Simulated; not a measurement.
# BeGeH2 (triplet): PBE, BLYP, r2SCAN, B97M-V, PBE0, B3LYP over vertical spin and charge gaps, def2-QZVPP

Aim: run BeGeH2 (triplet) with these functionals over vertical spin and charge gaps, and hold them against the top wave-function level at the same points.

The runs use an electronic-structure code, Gaussian basis; def2-QZVPP, all electrons in the functionals.

To be run: PBE, BLYP, r2SCAN, B97M-V, PBE0, B3LYP, at charge 0, triplet; charge 0, singlet; charge 0, quintet; charge 1, doublet; charge 1, quartet.

10 further runs of the same task are left out: 10 set aside as unsound or not needed.

## (1) The geometry

The geometry is a PBE0/def2-TZVP stationary point (not a proven minimum). No spin-orbit coupling is included. The filled d shell of Ge may be among the frozen orbitals whatever the setting's name suggests; the logs give the count.

4 atoms, charge 0, spin multiplicity 3.

Atoms are counted from 1 here; the program's logs count them from 0.

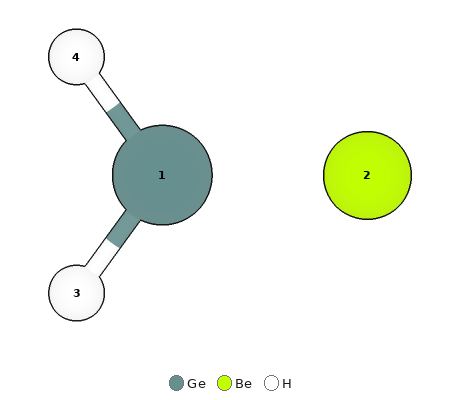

The geometry (germanium teal, beryllium green, hydrogen white); atoms are numbered from 1 in the order of the file.

No dispersion term is added; B97M-V holds VV10 nonlocal correlation. B3LYP takes the VWN-RPA correlation.

The geometry shown and the zero of energy belong to the point charge 0, triplet. The yardstick, RCCSD(T), and other wave-function levels (R restricted, U unrestricted, valence and pair active spaces) come from earlier runs.

## (2) PBE, charge 0, triplet

Contents of in.yaml:

```yaml
crystal:
  periodic: [false, false, false]
  atoms:
    - {symbol: Ge, position_ang: [0.000000, 0.000000, 0.210942]}
    - {symbol: Be, position_ang: [0.000000, 0.000000, -1.949358]}
    - {symbol: H, position_ang: [0.000000, -1.247203, 1.113742]}
    - {symbol: H, position_ang: [0.000000, 1.247203, 1.113742]}
basis:
  gaussian: {orbitals: "def2-QZVPP.json"}
magnetization: {spin_polarized: true, initial_magnetization: 2}
hamiltonian: {xc: {name: PBE}}
output: {orbitals: {seedname: orbitals}}
```

Run with:

```
$ dft run in.yaml --threads 1 --pin off --events-out ev --progress --plain --max-ram 2393MiB
```

Standard output, shortened:

```text
Functional definition: PBE
  name "PBE"
  cite "Perdew, Burke & Ernzerhof, Phys. Rev. Lett. 77, 3865 (1996) doi:10.1103/PhysRevLett.77.3865"
  parent pbe
[...]
797 factors; their error is unknown
[...]
mean field -56941.03769228 eV, -2092.5445391696 hartree, gradient 2.0e-5 eV, S^2 2.003057; 0 other end points of the search recorded, 0 dependent functions left out
reference -56941.03773775 eV, -2092.5445408409 hartree; 20, 18 occupied and 165, 167 virtual orbitals, 797 factors
Total energy: -56941.03773775 eV, -2092.5445408409 hartree
```

Wall time 4.7 s (1 thread of Arm Neoverse V1, shared host).

From the report: ⟨S²⟩ of the determinant 2.003 (pure triplet: 2.00).

## (3) PBE, charge 0, singlet

in.yaml, as its differences from that of step 2:

```diff
@@ -9,3 +9,3 @@
   gaussian: {orbitals: "def2-QZVPP.json"}
-magnetization: {spin_polarized: true, initial_magnetization: 2}
+magnetization: {spin_polarized: true, initial_magnetization: 0}
 hamiltonian: {xc: {name: PBE}}
```

Launched as before.

Standard output, shortened:

```text
Functional definition: PBE
  name "PBE"
  cite "Perdew, Burke & Ernzerhof, Phys. Rev. Lett. 77, 3865 (1996) doi:10.1103/PhysRevLett.77.3865"
  parent pbe
[...]
797 factors; their error is unknown
[...]
mean field -56940.91806320 eV, -2092.5401428820 hartree, gradient 1.7e-5 eV, S^2 1.003997; 9 other end points of the search recorded, 0 dependent functions left out
reference -56940.91810634 eV, -2092.5401444674 hartree; 19, 19 occupied and 166, 166 virtual orbitals, 797 factors
Total energy: -56940.91810634 eV, -2092.5401444674 hartree
```

Wall time 33 s (1 thread of Arm Neoverse V1, shared host); peak memory 0.38 GiB.

From the report: ⟨S²⟩ of the determinant 1.004 (pure singlet: 0.00). The determinant is far from a pure spin state, so its energy mixes those of several spin states (harmless only where they are near-degenerate, as at dissociation).

From charge 0, triplet: +0.120 eV.

## (4) PBE, charge 0, quintet

in.yaml, as its differences from that of step 3:

```diff
@@ -9,3 +9,3 @@
   gaussian: {orbitals: "def2-QZVPP.json"}
-magnetization: {spin_polarized: true, initial_magnetization: 0}
+magnetization: {spin_polarized: true, initial_magnetization: 4}
 hamiltonian: {xc: {name: PBE}}
```

Same command.

Standard output, shortened:

```text
Functional definition: PBE
  name "PBE"
  cite "Perdew, Burke & Ernzerhof, Phys. Rev. Lett. 77, 3865 (1996) doi:10.1103/PhysRevLett.77.3865"
  parent pbe
[...]
797 factors; their error is unknown
[...]
mean field -56936.55076134 eV, -2092.3796474992 hartree, gradient 8.3e-6 eV, S^2 6.001804; 6 other end points of the search recorded, 0 dependent functions left out
reference -56936.55080801 eV, -2092.3796492139 hartree; 21, 17 occupied and 164, 168 virtual orbitals, 797 factors
Total energy: -56936.55080801 eV, -2092.3796492139 hartree
```

It took 24 s on 1 thread of Arm Neoverse V1, shared host; peak memory 0.38 GiB.

From the report: ⟨S²⟩ of the determinant 6.002 (pure quintet: 6.00).

From charge 0, triplet: +4.487 eV.

## (5) PBE, charge 1, doublet

in.yaml, as its differences from that of step 4:

```diff
@@ -9,3 +9,4 @@
   gaussian: {orbitals: "def2-QZVPP.json"}
-magnetization: {spin_polarized: true, initial_magnetization: 4}
+total_charge: 1
+magnetization: {spin_polarized: true, initial_magnetization: 1}
 hamiltonian: {xc: {name: PBE}}
```

The command is unchanged.

Standard output, shortened:

```text
Functional definition: PBE
  name "PBE"
  cite "Perdew, Burke & Ernzerhof, Phys. Rev. Lett. 77, 3865 (1996) doi:10.1103/PhysRevLett.77.3865"
  parent pbe
[...]
797 factors; their error is unknown
[...]
mean field -56933.34625963 eV, -2092.2618842332 hartree, gradient 1.8e-5 eV, S^2 0.757446; 9 other end points of the search recorded, 0 dependent functions left out
reference -56933.34630935 eV, -2092.2618860605 hartree; 19, 18 occupied and 166, 167 virtual orbitals, 797 factors
Total energy: -56933.34630935 eV, -2092.2618860605 hartree
```

Run time: 24 s. Hardware: 1 thread of Arm Neoverse V1, shared host; peak memory 0.33 GiB.

From the report: ⟨S²⟩ of the determinant 0.757 (pure doublet: 0.75).

From charge 0, triplet: +7.691 eV.

## (6) PBE, charge 1, quartet

in.yaml, as its differences from that of step 5:

```diff
@@ -10,3 +10,3 @@
 total_charge: 1
-magnetization: {spin_polarized: true, initial_magnetization: 1}
+magnetization: {spin_polarized: true, initial_magnetization: 3}
 hamiltonian: {xc: {name: PBE}}
```

Launched as before.

Standard output, shortened:

```text
Functional definition: PBE
  name "PBE"
  cite "Perdew, Burke & Ernzerhof, Phys. Rev. Lett. 77, 3865 (1996) doi:10.1103/PhysRevLett.77.3865"
  parent pbe
[...]
797 factors; their error is unknown
[...]
mean field -56930.18161693 eV, -2092.1455857590 hartree, gradient 4.5e-6 eV, S^2 3.752141; 10 other end points of the search recorded, 0 dependent functions left out
reference -56930.18166869 eV, -2092.1455876614 hartree; 20, 17 occupied and 165, 168 virtual orbitals, 797 factors
Total energy: -56930.18166869 eV, -2092.1455876614 hartree
```

It took 26 s on 1 thread of Arm Neoverse V1, shared host; peak memory 0.35 GiB.

From the report: ⟨S²⟩ of the determinant 3.752 (pure quartet: 3.75).

From charge 0, triplet: +10.856 eV.

## (7) BLYP, charge 0, triplet

in.yaml, as its differences from that of step 6:

```diff
@@ -9,5 +9,3 @@
   gaussian: {orbitals: "def2-QZVPP.json"}
-total_charge: 1
-magnetization: {spin_polarized: true, initial_magnetization: 3}
-hamiltonian: {xc: {name: PBE}}
-output: {orbitals: {seedname: orbitals}}
+magnetization: {spin_polarized: true, initial_magnetization: 2}
+hamiltonian: {xc: {name: BLYP}}
```

Launched as before.

Standard output, shortened:

```text
Functional definition: BLYP
  name "BLYP"
  cite "Becke, Phys. Rev. A 38, 3098 (1988) doi:10.1103/PhysRevA.38.3098"
  cite "Lee, Yang & Parr, Phys. Rev. B 37, 785 (1988) doi:10.1103/PhysRevB.37.785"
[...]
797 factors; their error is unknown
[...]
mean field -56951.90768939 eV, -2092.9440041954 hartree, gradient 2.7e-5 eV, S^2 2.002174; 0 other end points of the search recorded, 0 dependent functions left out
reference -56951.90799097 eV, -2092.9440152784 hartree; 20, 18 occupied and 165, 167 virtual orbitals, 797 factors
Total energy: -56951.90799097 eV, -2092.9440152784 hartree
```

Wall time 6.5 s (1 thread of Arm Neoverse V1, shared host).

From the report: ⟨S²⟩ of the determinant 2.002 (pure triplet: 2.00).

## (8) BLYP, charge 0, singlet

in.yaml, as its differences from that of step 7:

```diff
@@ -9,3 +9,3 @@
   gaussian: {orbitals: "def2-QZVPP.json"}
-magnetization: {spin_polarized: true, initial_magnetization: 2}
+magnetization: {spin_polarized: true, initial_magnetization: 0}
 hamiltonian: {xc: {name: BLYP}}
```

Same command.

Standard output, shortened:

```text
Functional definition: BLYP
  name "BLYP"
  cite "Becke, Phys. Rev. A 38, 3098 (1988) doi:10.1103/PhysRevA.38.3098"
  cite "Lee, Yang & Parr, Phys. Rev. B 37, 785 (1988) doi:10.1103/PhysRevB.37.785"
[...]
797 factors; their error is unknown
[...]
mean field -56951.82523561 eV, -2092.9409740750 hartree, gradient 1.6e-5 eV, S^2 1.002914; 9 other end points of the search recorded, 0 dependent functions left out
reference -56951.82553517 eV, -2092.9409850836 hartree; 19, 19 occupied and 166, 166 virtual orbitals, 797 factors
Total energy: -56951.82553517 eV, -2092.9409850836 hartree
```

Wall time 35 s (1 thread of Arm Neoverse V1, shared host); peak memory 0.38 GiB.

From the report: ⟨S²⟩ of the determinant 1.003 (pure singlet: 0.00). The determinant is far from a pure spin state, so its energy mixes those of several spin states (harmless only where they are near-degenerate, as at dissociation).

From charge 0, triplet: +0.082 eV.

## (9) BLYP, charge 0, quintet

in.yaml, as its differences from that of step 8:

```diff
@@ -9,3 +9,3 @@
   gaussian: {orbitals: "def2-QZVPP.json"}
-magnetization: {spin_polarized: true, initial_magnetization: 0}
+magnetization: {spin_polarized: true, initial_magnetization: 4}
 hamiltonian: {xc: {name: BLYP}}
```

The command is unchanged.

Standard output, shortened:

```text
Functional definition: BLYP
  name "BLYP"
  cite "Becke, Phys. Rev. A 38, 3098 (1988) doi:10.1103/PhysRevA.38.3098"
  cite "Lee, Yang & Parr, Phys. Rev. B 37, 785 (1988) doi:10.1103/PhysRevB.37.785"
[...]
797 factors; their error is unknown
[...]
mean field -56947.17196571 eV, -2092.7699695603 hartree, gradient 3.9e-5 eV, S^2 6.001798; 7 other end points of the search recorded, 0 dependent functions left out
reference -56947.17227855 eV, -2092.7699810570 hartree; 21, 17 occupied and 164, 168 virtual orbitals, 797 factors
Total energy: -56947.17227855 eV, -2092.7699810570 hartree
```

Wall time 27 s (1 thread of Arm Neoverse V1, shared host); peak memory 0.39 GiB.

From the report: ⟨S²⟩ of the determinant 6.002 (pure quintet: 6.00).

From charge 0, triplet: +4.736 eV.

## (10) BLYP, charge 1, doublet

in.yaml, as its differences from that of step 9:

```diff
@@ -9,3 +9,4 @@
   gaussian: {orbitals: "def2-QZVPP.json"}
-magnetization: {spin_polarized: true, initial_magnetization: 4}
+total_charge: 1
+magnetization: {spin_polarized: true, initial_magnetization: 1}
 hamiltonian: {xc: {name: BLYP}}
```

Same command.

Standard output, shortened:

```text
Functional definition: BLYP
  name "BLYP"
  cite "Becke, Phys. Rev. A 38, 3098 (1988) doi:10.1103/PhysRevA.38.3098"
  cite "Lee, Yang & Parr, Phys. Rev. B 37, 785 (1988) doi:10.1103/PhysRevB.37.785"
[...]
797 factors; their error is unknown
[...]
mean field -56944.41478742 eV, -2092.6686451271 hartree, gradient 1.1e-5 eV, S^2 0.755250; 9 other end points of the search recorded, 0 dependent functions left out
reference -56944.41509914 eV, -2092.6686565824 hartree; 19, 18 occupied and 166, 167 virtual orbitals, 797 factors
Total energy: -56944.41509914 eV, -2092.6686565824 hartree
```

Run time: 34 s. Hardware: 1 thread of Arm Neoverse V1, shared host; peak memory 0.37 GiB.

From the report: ⟨S²⟩ of the determinant 0.755 (pure doublet: 0.75).

From charge 0, triplet: +7.493 eV.

## (11) BLYP, charge 1, quartet

in.yaml, as its differences from that of step 10:

```diff
@@ -10,3 +10,3 @@
 total_charge: 1
-magnetization: {spin_polarized: true, initial_magnetization: 1}
+magnetization: {spin_polarized: true, initial_magnetization: 3}
 hamiltonian: {xc: {name: BLYP}}
```

Same command.

Standard output, shortened:

```text
Functional definition: BLYP
  name "BLYP"
  cite "Becke, Phys. Rev. A 38, 3098 (1988) doi:10.1103/PhysRevA.38.3098"
  cite "Lee, Yang & Parr, Phys. Rev. B 37, 785 (1988) doi:10.1103/PhysRevB.37.785"
[...]
797 factors; their error is unknown
[...]
mean field -56941.09991963 eV, -2092.5468259826 hartree, gradient 9.5e-6 eV, S^2 3.751593; 7 other end points of the search recorded, 0 dependent functions left out
reference -56941.10023788 eV, -2092.5468376781 hartree; 20, 17 occupied and 165, 168 virtual orbitals, 797 factors
Total energy: -56941.10023788 eV, -2092.5468376781 hartree
```

Run time: 30 s. Hardware: 1 thread of Arm Neoverse V1, shared host; peak memory 0.38 GiB.

From the report: ⟨S²⟩ of the determinant 3.752 (pure quartet: 3.75).

From charge 0, triplet: +10.808 eV.

## (12) r2SCAN, charge 0, triplet

in.yaml, as its differences from that of step 11:

```diff
@@ -9,4 +9,3 @@
   gaussian: {orbitals: "def2-QZVPP.json"}
-total_charge: 1
-magnetization: {spin_polarized: true, initial_magnetization: 3}
-hamiltonian: {xc: {name: BLYP}}
+magnetization: {spin_polarized: true, initial_magnetization: 2}
+hamiltonian: {xc: {name: r2SCAN}}
```

Launched as before.

Standard output, shortened:

```text
Functional definition: r2SCAN
  name "r2SCAN"
  cite "Furness, Kaplan, Ning, Perdew & Sun, J. Phys. Chem. Lett. 11, 8208 (2020) doi:10.1021/acs.jpclett.0c02405"
  cite "Furness, Kaplan, Ning, Perdew & Sun, J. Phys. Chem. Lett. 11, 9248 (2020) doi:10.1021/acs.jpclett.0c03077"
  parent r2scan
[...]
797 factors; their error is unknown
[...]
mean field -56950.08572780 eV, -2092.8770483420 hartree, gradient 6.5e-5 eV, S^2 2.007041; 0 other end points of the search recorded, 0 dependent functions left out
reference -56950.08574772 eV, -2092.8770490742 hartree; 20, 18 occupied and 165, 167 virtual orbitals, 797 factors
Total energy: -56950.08574772 eV, -2092.8770490742 hartree
```

Wall time 13 s (1 thread of Arm Neoverse V1, shared host).

From the report: ⟨S²⟩ of the determinant 2.007 (pure triplet: 2.00).

## (13) r2SCAN, charge 0, singlet

in.yaml, as its differences from that of step 12:

```diff
@@ -9,3 +9,3 @@
   gaussian: {orbitals: "def2-QZVPP.json"}
-magnetization: {spin_polarized: true, initial_magnetization: 2}
+magnetization: {spin_polarized: true, initial_magnetization: 0}
 hamiltonian: {xc: {name: r2SCAN}}
```

The command is unchanged.

Standard output, shortened:

```text
Functional definition: r2SCAN
  name "r2SCAN"
  cite "Furness, Kaplan, Ning, Perdew & Sun, J. Phys. Chem. Lett. 11, 8208 (2020) doi:10.1021/acs.jpclett.0c02405"
  cite "Furness, Kaplan, Ning, Perdew & Sun, J. Phys. Chem. Lett. 11, 9248 (2020) doi:10.1021/acs.jpclett.0c03077"
  parent r2scan
[...]
797 factors; their error is unknown
[...]
mean field -56949.97271224 eV, -2092.8728950967 hartree, gradient 3.7e-6 eV, S^2 1.009096; 5 other end points of the search recorded, 0 dependent functions left out
reference -56949.97273347 eV, -2092.8728958771 hartree; 19, 19 occupied and 166, 166 virtual orbitals, 797 factors
Total energy: -56949.97273347 eV, -2092.8728958771 hartree
```

It took 63 s on 1 thread of Arm Neoverse V1, shared host; peak memory 0.41 GiB.

From the report: ⟨S²⟩ of the determinant 1.009 (pure singlet: 0.00). The determinant is far from a pure spin state, so its energy mixes those of several spin states (harmless only where they are near-degenerate, as at dissociation).

From charge 0, triplet: +0.113 eV.

## (14) r2SCAN, charge 0, quintet

in.yaml, as its differences from that of step 13:

```diff
@@ -9,3 +9,3 @@
   gaussian: {orbitals: "def2-QZVPP.json"}
-magnetization: {spin_polarized: true, initial_magnetization: 0}
+magnetization: {spin_polarized: true, initial_magnetization: 4}
 hamiltonian: {xc: {name: r2SCAN}}
```

The command is unchanged.

Standard output, shortened:

```text
Functional definition: r2SCAN
  name "r2SCAN"
  cite "Furness, Kaplan, Ning, Perdew & Sun, J. Phys. Chem. Lett. 11, 8208 (2020) doi:10.1021/acs.jpclett.0c02405"
  cite "Furness, Kaplan, Ning, Perdew & Sun, J. Phys. Chem. Lett. 11, 9248 (2020) doi:10.1021/acs.jpclett.0c03077"
  parent r2scan
[...]
797 factors; their error is unknown
[...]
mean field -56945.67464341 eV, -2092.7149439805 hartree, gradient 2.8e-5 eV, S^2 6.004532; 0 other end points of the search recorded, 0 dependent functions left out
reference -56945.67466362 eV, -2092.7149447235 hartree; 21, 17 occupied and 164, 168 virtual orbitals, 797 factors
Total energy: -56945.67466362 eV, -2092.7149447235 hartree
```

Run time: 12 s. Hardware: 1 thread of Arm Neoverse V1, shared host.

From the report: ⟨S²⟩ of the determinant 6.005 (pure quintet: 6.00).

From charge 0, triplet: +4.411 eV.

## (15) r2SCAN, charge 1, doublet

in.yaml, as its differences from that of step 14:

```diff
@@ -9,3 +9,4 @@
   gaussian: {orbitals: "def2-QZVPP.json"}
-magnetization: {spin_polarized: true, initial_magnetization: 4}
+total_charge: 1
+magnetization: {spin_polarized: true, initial_magnetization: 1}
 hamiltonian: {xc: {name: r2SCAN}}
```

Same command.

Standard output, shortened:

```text
Functional definition: r2SCAN
  name "r2SCAN"
  cite "Furness, Kaplan, Ning, Perdew & Sun, J. Phys. Chem. Lett. 11, 8208 (2020) doi:10.1021/acs.jpclett.0c02405"
  cite "Furness, Kaplan, Ning, Perdew & Sun, J. Phys. Chem. Lett. 11, 9248 (2020) doi:10.1021/acs.jpclett.0c03077"
  parent r2scan
[...]
797 factors; their error is unknown
[...]
mean field -56942.25029469 eV, -2092.5891014862 hartree, gradient 1.8e-5 eV, S^2 0.765327; 7 other end points of the search recorded, 0 dependent functions left out
reference -56942.25031428 eV, -2092.5891022061 hartree; 19, 18 occupied and 166, 167 virtual orbitals, 797 factors
Total energy: -56942.25031428 eV, -2092.5891022061 hartree
```

It took 41 s on 1 thread of Arm Neoverse V1, shared host; peak memory 0.38 GiB.

From the report: ⟨S²⟩ of the determinant 0.765 (pure doublet: 0.75).

From charge 0, triplet: +7.835 eV.

## (16) r2SCAN, charge 1, quartet

in.yaml, as its differences from that of step 15:

```diff
@@ -10,3 +10,3 @@
 total_charge: 1
-magnetization: {spin_polarized: true, initial_magnetization: 1}
+magnetization: {spin_polarized: true, initial_magnetization: 3}
 hamiltonian: {xc: {name: r2SCAN}}
```

Launched as before.

Standard output, shortened:

```text
Functional definition: r2SCAN
  name "r2SCAN"
  cite "Furness, Kaplan, Ning, Perdew & Sun, J. Phys. Chem. Lett. 11, 8208 (2020) doi:10.1021/acs.jpclett.0c02405"
  cite "Furness, Kaplan, Ning, Perdew & Sun, J. Phys. Chem. Lett. 11, 9248 (2020) doi:10.1021/acs.jpclett.0c03077"
  parent r2scan
[...]
797 factors; their error is unknown
[...]
mean field -56939.21272722 eV, -2092.4774729408 hartree, gradient 3.9e-5 eV, S^2 3.754439; 4 other end points of the search recorded, 0 dependent functions left out
reference -56939.21274778 eV, -2092.4774736962 hartree; 20, 17 occupied and 165, 168 virtual orbitals, 797 factors
Total energy: -56939.21274778 eV, -2092.4774736962 hartree
```

Run time: 30 s. Hardware: 1 thread of Arm Neoverse V1, shared host; peak memory 0.37 GiB.

From the report: ⟨S²⟩ of the determinant 3.754 (pure quartet: 3.75).

From charge 0, triplet: +10.873 eV.

## (17) B97M-V, charge 0, triplet

in.yaml, as its differences from that of step 16:

```diff
@@ -9,4 +9,3 @@
   gaussian: {orbitals: "def2-QZVPP.json"}
-total_charge: 1
-magnetization: {spin_polarized: true, initial_magnetization: 3}
-hamiltonian: {xc: {name: r2SCAN}}
+magnetization: {spin_polarized: true, initial_magnetization: 2}
+hamiltonian: {xc: {name: B97M-V}}
```

The command is unchanged.

Standard output, shortened:

```text
Functional definition: B97M-V
  name "B97M-V"
  cite "Mardirossian & Head-Gordon, J. Chem. Phys. 142, 074111 (2015) doi:10.1063/1.4907719"
  cite "Becke, J. Chem. Phys. 107, 8554 (1997) doi:10.1063/1.475007"
  cite "Vydrov & Van Voorhis, J. Chem. Phys. 133, 244103 (2010) doi:10.1063/1.3521275"
  # Of w^i u^j: cxij and so on, Table III.
[...]
  gx(w, u) = cx00 + cx01*u + cx02*u^2 + (cx10 + cx11*u)*w
[...]
  gos(w, u) = cos00 + cos01*u + cos03*u^3 + cos10*w + cos32*w^3*u^2
[...]
      + integral(e_c_pw_mod_opposite_spin*gos(b97_w_opposite, b97_u_opposite)) + vv10(b, c)
797 factors; their error is unknown
[...]
mean field -56940.39489587 eV, -2092.5209168372 hartree, gradient 9.8e-6 eV, S^2 2.003071; 0 other end points of the search recorded, 0 dependent functions left out
reference -56940.39495977 eV, -2092.5209191856 hartree; 20, 18 occupied and 165, 167 virtual orbitals, 797 factors
Total energy: -56940.39495977 eV, -2092.5209191856 hartree
```

Run time: 19 s. Hardware: 1 thread of Arm Neoverse V1, shared host; peak memory 0.3 GiB.

From the report: ⟨S²⟩ of the determinant 2.003 (pure triplet: 2.00).

## (18) B97M-V, charge 0, singlet

in.yaml, as its differences from that of step 17:

```diff
@@ -9,3 +9,3 @@
   gaussian: {orbitals: "def2-QZVPP.json"}
-magnetization: {spin_polarized: true, initial_magnetization: 2}
+magnetization: {spin_polarized: true, initial_magnetization: 0}
 hamiltonian: {xc: {name: B97M-V}}
```

The command is unchanged.

Standard output, shortened:

```text
Functional definition: B97M-V
  name "B97M-V"
  cite "Mardirossian & Head-Gordon, J. Chem. Phys. 142, 074111 (2015) doi:10.1063/1.4907719"
  cite "Becke, J. Chem. Phys. 107, 8554 (1997) doi:10.1063/1.475007"
  cite "Vydrov & Van Voorhis, J. Chem. Phys. 133, 244103 (2010) doi:10.1063/1.3521275"
  # Of w^i u^j: cxij and so on, Table III.
[...]
  gx(w, u) = cx00 + cx01*u + cx02*u^2 + (cx10 + cx11*u)*w
[...]
  gos(w, u) = cos00 + cos01*u + cos03*u^3 + cos10*w + cos32*w^3*u^2
[...]
      + integral(e_c_pw_mod_opposite_spin*gos(b97_w_opposite, b97_u_opposite)) + vv10(b, c)
797 factors; their error is unknown
[...]
mean field -56940.21537502 eV, -2092.5143195678 hartree, gradient 1.6e-5 eV, S^2 1.003878; 8 other end points of the search recorded, 0 dependent functions left out
reference -56940.21543631 eV, -2092.5143218202 hartree; 19, 19 occupied and 166, 166 virtual orbitals, 797 factors
Total energy: -56940.21543631 eV, -2092.5143218202 hartree
```

Run time: 1.8 min. Hardware: 1 thread of Arm Neoverse V1, shared host; peak memory 0.51 GiB.

From the report: ⟨S²⟩ of the determinant 1.004 (pure singlet: 0.00). The determinant is far from a pure spin state, so its energy mixes those of several spin states (harmless only where they are near-degenerate, as at dissociation).

From charge 0, triplet: +0.180 eV.

(Continued in part 2 of 2.)
